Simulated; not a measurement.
Consider EuMgAg, space group Pnma.

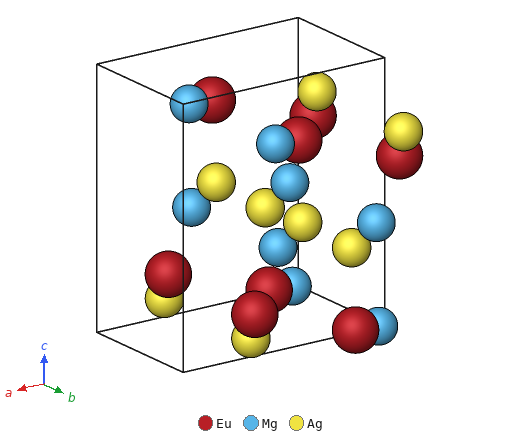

The structure (europium red, magnesium blue, silver yellow). 1×2×1 cells are drawn.

```
Eu Mg Ag
1.0
     7.65597    0.00000    0.00000
     0.00000    4.64989    0.00000
     0.00000    0.00000    8.80720
Eu Mg Ag
4 4 4
Cartesian
  4.0862 1.1625 7.2459
  3.5698 3.4874 1.5614
  7.3977 3.4874 2.8422
  0.2582 1.1625 5.9650
  4.8737 1.1625 3.8771
  2.7823 3.4874 4.9301
  6.6103 3.4874 8.2807
  1.0457 1.1625 0.5265
  5.9043 1.1625 1.0947
  1.7516 3.4874 7.7125
  5.5796 3.4874 5.4983
  2.0764 1.1625 3.3089
```

Computed with an electronic-structure code: PBEsol with U = 6 eV on Eu f; plane-wave spin-polarised DFT, collinear, default PAW files, self-consistent single point. Run with cutoff 420 eV, 6×8×4 k-mesh, Fermi-Dirac occupations, smearing width 0.15 eV, initial order antiferro ++--, supercell matrix ([1, 0, 0], [0, 1, 0], [0, 0, 1]), start orbitals atoms, PAW set soft 2, starting moments 7 7 -7 -7 0 0 0 0 0 0 0 0 μB. Functional: PBEsol with U = 6 eV on Eu f. The cell is a computed entry of a database, at its computed volume; whether it is the phase that this substance takes at low temperature was not checked, so the results belong to this structure alone. The 4f shell is half filled, so it carries no orbital moment to first order.

Q: What does the calculation give for the site moment?

By Hund's rule a half-filled 4f shell holds seven parallel spins, so Eu carries about 7 μB. Opposed moments of equal size cancel, so the cell has no net moment. Symmetry leaves 3 kinds of site among the 12 atoms, and equivalent atoms carry values of equal size. Of the site moment by atom, the largest in size is 6.95 μB, on Eu1.

Site moment by atom:

```tsv
atom	site moment (μB)
Eu1	6.95
Eu2	6.95
Eu3	-6.95
Eu4	-6.95
Mg5	0.00
Mg6	0.00
Mg7	0.00
Mg8	0.00
Ag9	0.00
Ag10	0.00
Ag11	0.00
Ag12	0.00
```

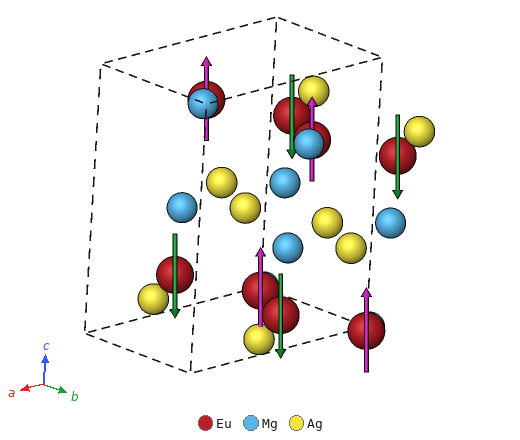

Site moment as arrows, the longest 6.95 μB. Up and down stand for the sign. Arrows give size and sign along the axis of quantisation, drawn up and down the page. The two directions have two colours. 1×2×1 cells are drawn.

The run (SCF, PBEsol+U, spin-polarised, EuMgAg, 12 atoms, k-mesh 6×8×4, cutoff 420 eV) took 7.5 min on 4 threads of Arm Neoverse V1, shared host.

[Logs and program files are shortened in this print: banners, set-up blocks, solver, clock and traceback lines can be left out without a mark of their own.]

[Logs are printed without paths, hosts, clocks, repeated set-up lines and the standing remarks that a program may print on its own settings, such as how far it seeks lower states.]

[Hosts, paths, dates, database ids (printed as entryN), source tags and the programs' standing remarks are cut or masked in the printed files.]

[Where a cell is said to come from a database of computed structures, the database is the Materials Project.]
